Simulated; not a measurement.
# CSe: geometry and frequencies at several levels

Wanted for CSe: geometry and frequencies at several levels.

Computed with an electronic-structure code (the levels named in each step, unless a step's input says otherwise).

**Experimental background.**

From Liu, Meijer, Perez-Rios, Phys. Chem. Chem. Phys. 22 (2020) 24191, for the gas of CSe: dipole moment 1.99 D.

The results are compared with them further down.

**1. The structure to begin with**

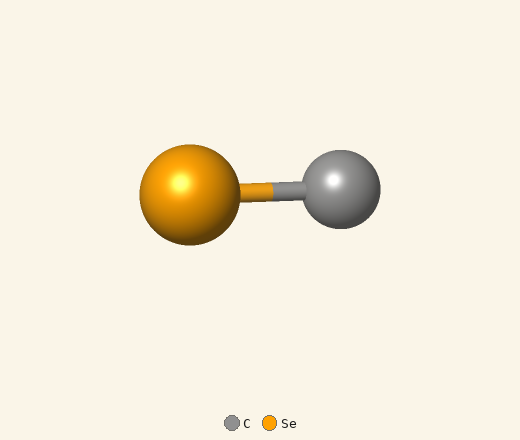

Start, viewed from a chosen angle; carbon grey, selenium orange.

Coordinates:

```xyz
2

C     0.0000    0.0000    0.0000
Se    0.0000    0.0000    1.6541
```

**2. A rough first relaxation, PBE-D4/def2-SVP**

This run stands in another session on the same molecule. It ended at:

```xyz
2

C     0.0000    0.0000   -0.0197
Se    0.0000    0.0000    1.6738
```

**3. Relaxation, PBE0-D4/def2-TZVPP**

This run stands in another session on the same molecule. It ended at:

```xyz
2

C     0.0000    0.0000   -0.0086
Se    0.0000    0.0000    1.6627
```

**4. Frequencies, PBE0-D4/def2-TZVPP**

Input file input.yaml:

```yaml
crystal:
  periodic: [false, false, false]
  atoms:
    - { symbol: C, position_ang: [0.0, 0.0, -0.00860367] }
    - { symbol: Se, position_ang: [0.0, 0.0, 1.66269367] }
basis:
  gaussian: { orbitals: def2-TZVPP }
hamiltonian:
  xc: pbe0
  dispersion: d4
phonons: {}
```

The run is started by

```bash
> dft run input.yaml --threads 2 --pin off --max-ram 5120MiB --backend cpu --events-out ev --progress --plain --runs-dir out
```

The program printed, cut to the lines that bear on the results:

```text
Warning: RAYON_NUM_THREADS=2 ignored (pool sized by the plan → 2); use --threads N
[...]
Functional definition: PBE0
[...]
592 factors; their error is unknown
[...]
mean field -66374.92413036 eV, -2439.2334712512 hartree, gradient 1.9e-5 eV, S^2 0.000000; 0 other end points of the search recorded, 0 dependent functions left out
[...]
reference -66374.92414923 eV, -2439.2334719448 hartree; 20, 20 occupied and 59, 59 virtual orbitals, 592 factors
[...]
592 factors; their error is unknown
mean field -66374.92413036 eV, -2439.2334712513 hartree, gradient 5.0e-7 eV, S^2 0.000000; 0 other end points of the search recorded, 0 dependent functions left out
[...]
reference -66374.92414923 eV, -2439.2334719448 hartree; 20, 20 occupied and 59, 59 virtual orbitals, 592 factors
[...]
592 factors; their error is unknown
[...]
mean field -66374.92413036 eV, -2439.2334712513 hartree, gradient 5.0e-7 eV, S^2 0.000000; 0 other end points of the search recorded, 0 dependent functions left out
[...]
reference -66374.92414923 eV, -2439.2334719448 hartree; 20, 20 occupied and 59, 59 virtual orbitals, 592 factors
[...]
592 factors; their error is unknown
mean field -66374.92413036 eV, -2439.2334712513 hartree, gradient 5.0e-7 eV, S^2 0.000000; 0 other end points of the search recorded, 0 dependent functions left out
[...]
reference -66374.92414923 eV, -2439.2334719448 hartree; 20, 20 occupied and 59, 59 virtual orbitals, 592 factors
[...]
592 factors; their error is unknown
[...]
reference -66374.92414923 eV, -2439.2334719448 hartree; 20, 20 occupied and 59, 59 virtual orbitals, 592 factors
[...]
592 factors; their error is unknown
mean field -66374.92413036 eV, -2439.2334712513 hartree, gradient 5.0e-7 eV, S^2 0.000000; 0 other end points of the search recorded, 0 dependent functions left out
[...]
reference -66374.92414923 eV, -2439.2334719448 hartree; 20, 20 occupied and 59, 59 virtual orbitals, 592 factors
[...]
592 factors; their error is unknown
[...]
mean field -66374.92413036 eV, -2439.2334712513 hartree, gradient 5.0e-7 eV, S^2 0.000000; 0 other end points of the search recorded, 0 dependent functions left out
[...]
reference -66374.92414923 eV, -2439.2334719448 hartree; 20, 20 occupied and 59, 59 virtual orbitals, 592 factors
[...]
592 factors; their error is unknown
mean field -66374.92399101 eV, -2439.2334661302 hartree, gradient 5.1e-7 eV, S^2 0.000000; 0 other end points of the search recorded, 0 dependent functions left out
[...]
reference -66374.92400988 eV, -2439.2334668236 hartree; 20, 20 occupied and 59, 59 virtual orbitals, 592 factors
[...]
592 factors; their error is unknown
mean field -66374.92398745 eV, -2439.2334659994 hartree, gradient 5.0e-7 eV, S^2 0.000000; 0 other end points of the search recorded, 0 dependent functions left out
[...]
reference -66374.92400633 eV, -2439.2334666931 hartree; 20, 20 occupied and 59, 59 virtual orbitals, 592 factors
Total energy: -66374.94719117 eV, -2439.2343187204 hartree
Atom 0 at     0.000000     0.000000    -0.008604 Å, force     0.000000     0.000000    -0.000001 eV/Å
Atom 1 at     0.000000     0.000000     1.662694 Å, force     0.000000    -0.000000     0.000001 eV/Å
Dipole moment:     0.000000    -0.000000     0.437308 e Å
Vibrations: 1085.36 cm⁻¹, zero-point energy 0.067284 eV
```

Run time: 17 s. Hardware: 2 threads of Intel Xeon at 2.50GHz (Skylake/Cascade Lake), shared host; peak memory 0.14 GiB.

Harmonic frequencies (cm⁻¹; negative: imaginary): 1085.

**5. Relaxation, PBE-D4/def2-TZVPP**

input.yaml: that of step 4 with these lines changed.

```diff
@@ -8,4 +8,6 @@
 hamiltonian:
-  xc: pbe0
+  xc: pbe
   dispersion: d4
-phonons: {}
+relax:
+  f_tol: 0.002
+  max_steps: 150
```

The run is started by

```bash
> dft run input.yaml --threads 2 --pin off --max-ram 5120MiB --backend cpu --events-out ev --progress --plain --runs-dir out
```

The program printed, cut to the lines that bear on the results:

```text
Warning: RAYON_NUM_THREADS=2 ignored (pool sized by the plan → 2); use --threads N
[...]
Functional definition: PBE
[...]
567 factors; their error is unknown
[...]
mean field -66373.05676363 eV, -2439.1648467897 hartree, gradient 4.6e-5 eV, S^2 0.000000; 0 other end points of the search recorded, 0 dependent functions left out
[...]
reference -66373.05678896 eV, -2439.1648477207 hartree; 20, 20 occupied and 59, 59 virtual orbitals, 567 factors
relax step   1: F+E_penalty+E_count = -66373.08469242 eV  Δ(F+E_penalty+E_count) = +0.000e0 eV  max|allowed force component| = 8.577e-1 eV/Å  Δτ_max = 0.0000 Å  (26 SCF iters, accepted)
[...]
relax step   2: F+E_penalty+E_count = -66373.09203580 eV  Δ(F+E_penalty+E_count) = -7.343e-3 eV  max|allowed force component| = 3.159e-1 eV/Å  Δτ_max = 0.0063 Å  (29 SCF iters, accepted)
[...]
relax step   3: F+E_penalty+E_count = -66373.09324831 eV  Δ(F+E_penalty+E_count) = -1.213e-3 eV  max|allowed force component| = 5.340e-4 eV/Å  Δτ_max = 0.0039 Å  (30 SCF iters, accepted)
567 factors; their error is unknown
mean field -66373.06533355 eV, -2439.1651617286 hartree, gradient 2.2e-5 eV, S^2 0.000000; 1 other end points of the search recorded, 0 dependent functions left out
[...]
reference -66373.06535885 eV, -2439.1651626581 hartree; 20, 20 occupied and 59, 59 virtual orbitals, 567 factors
Total energy: -66373.09327360 eV, -2439.1661885065 hartree
Atom 0 at     0.000000    -0.000000    -0.018750 Å, force     0.000000    -0.000000    -0.000534 eV/Å
Atom 1 at    -0.000000     0.000000     1.672840 Å, force    -0.000000     0.000000     0.000534 eV/Å
Dipole moment:    -0.000000     0.000000     0.436993 e Å
```

Run time: 5.4 s. Hardware: 2 threads of Intel Xeon at 2.50GHz (Skylake/Cascade Lake), shared host; peak memory 0.12 GiB.

Step by step:

| step | E - E(step 1) (eV) | largest force component (eV/Å) |
| --- | --- | --- |
| 1 | 0.0000 | 0.8577 |
| 2 | -0.0073 | 0.3159 |
| 3 | -0.0086 | 0.0005 |

Step 1 is the start.

Before: Bond lengths: C1–Se2 1.671 Å.

After: Bond lengths: C1–Se2 1.692 Å.

**6. Frequencies, PBE-D4/def2-TZVPP**

Input file input.yaml:

```yaml
crystal:
  periodic: [false, false, false]
  atoms:
    - { symbol: C, position_ang: [0.0, 0.0, -0.01874977] }
    - { symbol: Se, position_ang: [0.0, 0.0, 1.67283977] }
basis:
  gaussian: { orbitals: def2-TZVPP }
hamiltonian:
  xc: pbe
  dispersion: d4
phonons: {}
```

The run is started by

```bash
> dft run input.yaml --threads 2 --pin off --max-ram 5120MiB --backend cpu --events-out ev --progress --plain --runs-dir out
```

The program printed, cut to the lines that bear on the results:

```text
Warning: RAYON_NUM_THREADS=2 ignored (pool sized by the plan → 2); use --threads N
[...]
[... 1 set-up line as earlier in the session ...]
[...]
567 factors; their error is unknown
[...]
mean field -66373.06533355 eV, -2439.1651617286 hartree, gradient 6.2e-5 eV, S^2 0.000000; 0 other end points of the search recorded, 0 dependent functions left out
[...]
reference -66373.06535885 eV, -2439.1651626581 hartree; 20, 20 occupied and 59, 59 virtual orbitals, 567 factors
[...]
567 factors; their error is unknown
mean field -66373.06533356 eV, -2439.1651617287 hartree, gradient 2.3e-6 eV, S^2 0.000000; 0 other end points of the search recorded, 0 dependent functions left out
[...]
reference -66373.06535885 eV, -2439.1651626582 hartree; 20, 20 occupied and 59, 59 virtual orbitals, 567 factors
[...]
567 factors; their error is unknown
[...]
reference -66373.06535885 eV, -2439.1651626582 hartree; 20, 20 occupied and 59, 59 virtual orbitals, 567 factors
[...]
567 factors; their error is unknown
mean field -66373.06521202 eV, -2439.1651572622 hartree, gradient 2.3e-6 eV, S^2 0.000000; 0 other end points of the search recorded, 0 dependent functions left out
[...]
reference -66373.06523731 eV, -2439.1651581915 hartree; 20, 20 occupied and 59, 59 virtual orbitals, 567 factors
[...]
567 factors; their error is unknown
mean field -66373.06520474 eV, -2439.1651569947 hartree, gradient 2.3e-6 eV, S^2 0.000000; 0 other end points of the search recorded, 0 dependent functions left out
[...]
reference -66373.06523004 eV, -2439.1651579243 hartree; 20, 20 occupied and 59, 59 virtual orbitals, 567 factors
Total energy: -66373.09327360 eV, -2439.1661885065 hartree
Atom 0 at     0.000000     0.000000    -0.018750 Å, force     0.000000    -0.000000    -0.000531 eV/Å
Atom 1 at     0.000000     0.000000     1.672840 Å, force     0.000000     0.000000     0.000531 eV/Å
Dipole moment:     0.000000     0.000000     0.436994 e Å
Vibrations: 1022.19 cm⁻¹, zero-point energy 0.063367 eV
```

It took 14 s on 2 threads of Intel Xeon at 2.50GHz (Skylake/Cascade Lake), shared host; peak memory 0.12 GiB.

Harmonic frequencies (cm⁻¹; negative: imaginary): 1022.

**7. Relaxation, r2SCAN-D4/def2-TZVPP**

Input file input.yaml:

```yaml
crystal:
  periodic: [false, false, false]
  atoms:
    - { symbol: C, position_ang: [0.0, 0.0, -0.00860367] }
    - { symbol: Se, position_ang: [0.0, 0.0, 1.66269367] }
basis:
  gaussian: { orbitals: def2-TZVPP }
hamiltonian:
  xc: r2scan
  dispersion: d4
relax:
  f_tol: 0.002
  max_steps: 150
```

The run is started by

```bash
> dft run input.yaml --threads 2 --pin off --max-ram 5120MiB --backend cpu --events-out ev --progress --plain --runs-dir out
```

The program printed, cut to the lines that bear on the results:

```text
Warning: RAYON_NUM_THREADS=2 ignored (pool sized by the plan → 2); use --threads N
[...]
Functional definition: r2SCAN
[...]
567 factors; their error is unknown
[...]
mean field -66383.10722212 eV, -2439.5341943266 hartree, gradient 8.4e-6 eV, S^2 0.000000; 0 other end points of the search recorded, 0 dependent functions left out
[...]
reference -66383.10722912 eV, -2439.5341945842 hartree; 20, 20 occupied and 59, 59 virtual orbitals, 567 factors
relax step   1: F+E_penalty+E_count = -66383.11265692 eV  Δ(F+E_penalty+E_count) = +0.000e0 eV  max|allowed force component| = 3.210e-1 eV/Å  Δτ_max = 0.0000 Å  (27 SCF iters, accepted)
[...]
relax step   2: F+E_penalty+E_count = -66383.11367693 eV  Δ(F+E_penalty+E_count) = -1.020e-3 eV  max|allowed force component| = 1.132e-1 eV/Å  Δτ_max = 0.0024 Å  (31 SCF iters, accepted)
[...]
relax step   3: F+E_penalty+E_count = -66383.11382455 eV  Δ(F+E_penalty+E_count) = -1.476e-4 eV  max|allowed force component| = 1.137e-3 eV/Å  Δτ_max = 0.0013 Å  (32 SCF iters, accepted)
567 factors; their error is unknown
mean field -66383.10839032 eV, -2439.5342372574 hartree, gradient 2.6e-5 eV, S^2 0.000000; 1 other end points of the search recorded, 0 dependent functions left out
[...]
reference -66383.10839733 eV, -2439.5342375150 hartree; 20, 20 occupied and 59, 59 virtual orbitals, 567 factors
Total energy: -66383.11383155 eV, -2439.5344372190 hartree
Atom 0 at    -0.000000    -0.000000    -0.012250 Å, force     0.000000    -0.000000    -0.001137 eV/Å
Atom 1 at     0.000000     0.000000     1.666340 Å, force     0.000000     0.000000     0.001137 eV/Å
Dipole moment:     0.000000    -0.000000     0.434234 e Å
```

It took 7.6 s on 2 threads of Intel Xeon at 2.50GHz (Skylake/Cascade Lake), shared host; peak memory 0.14 GiB.

Relaxation path:

```csv
step,energy from step 1 (eV),largest force component (eV/Å)
1,0.0000,0.3210
2,-0.0010,0.1132
3,-0.0012,0.0011
```

Step 1 is the start.

Before: Bond lengths: C1–Se2 1.671 Å.

After: Bond lengths: C1–Se2 1.679 Å.

**8. Frequencies, r2SCAN-D4/def2-TZVPP**

Input file input.yaml:

```yaml
crystal:
  periodic: [false, false, false]
  atoms:
    - { symbol: C, position_ang: [0.0, 0.0, -0.01225028] }
    - { symbol: Se, position_ang: [0.0, 0.0, 1.66634028] }
basis:
  gaussian: { orbitals: def2-TZVPP }
hamiltonian:
  xc: r2scan
  dispersion: d4
phonons: {}
```

The run is started by

```bash
> dft run input.yaml --threads 2 --pin off --max-ram 5120MiB --backend cpu --events-out ev --progress --plain --runs-dir out
```

The program printed, cut to the lines that bear on the results:

```text
Warning: RAYON_NUM_THREADS=2 ignored (pool sized by the plan → 2); use --threads N
[...]
[... 1 set-up line as earlier in the session ...]
[...]
567 factors; their error is unknown
[...]
mean field -66383.10839032 eV, -2439.5342372574 hartree, gradient 9.4e-6 eV, S^2 0.000000; 0 other end points of the search recorded, 0 dependent functions left out
[...]
reference -66383.10839733 eV, -2439.5342375150 hartree; 20, 20 occupied and 59, 59 virtual orbitals, 567 factors
[...]
567 factors; their error is unknown
mean field -66383.10839033 eV, -2439.5342372575 hartree, gradient 3.1e-6 eV, S^2 0.000000; 0 other end points of the search recorded, 0 dependent functions left out
[...]
reference -66383.10839733 eV, -2439.5342375151 hartree; 20, 20 occupied and 59, 59 virtual orbitals, 567 factors
[...]
567 factors; their error is unknown
[...]
reference -66383.10839733 eV, -2439.5342375151 hartree; 20, 20 occupied and 59, 59 virtual orbitals, 567 factors
[...]
567 factors; their error is unknown
mean field -66383.10825927 eV, -2439.5342324415 hartree, gradient 3.1e-6 eV, S^2 0.000000; 0 other end points of the search recorded, 0 dependent functions left out
[...]
reference -66383.10826628 eV, -2439.5342326990 hartree; 20, 20 occupied and 59, 59 virtual orbitals, 567 factors
[...]
567 factors; their error is unknown
mean field -66383.10825215 eV, -2439.5342321795 hartree, gradient 3.1e-6 eV, S^2 0.000000; 0 other end points of the search recorded, 0 dependent functions left out
[...]
reference -66383.10825915 eV, -2439.5342324370 hartree; 20, 20 occupied and 59, 59 virtual orbitals, 567 factors
Total energy: -66383.11383155 eV, -2439.5344372190 hartree
Atom 0 at     0.000000     0.000000    -0.012250 Å, force     0.000000    -0.000000    -0.001137 eV/Å
Atom 1 at     0.000000     0.000000     1.666340 Å, force    -0.000000     0.000000     0.001137 eV/Å
Dipole moment:    -0.000000    -0.000000     0.434234 e Å
Vibrations: 1059.85 cm⁻¹, zero-point energy 0.065702 eV
```

Wall time 18 s (2 threads of Intel Xeon at 2.50GHz (Skylake/Cascade Lake), shared host); peak memory 0.13 GiB.

Harmonic frequencies (cm⁻¹; negative: imaginary): 1060.

(Continued in part 2 of 2.)
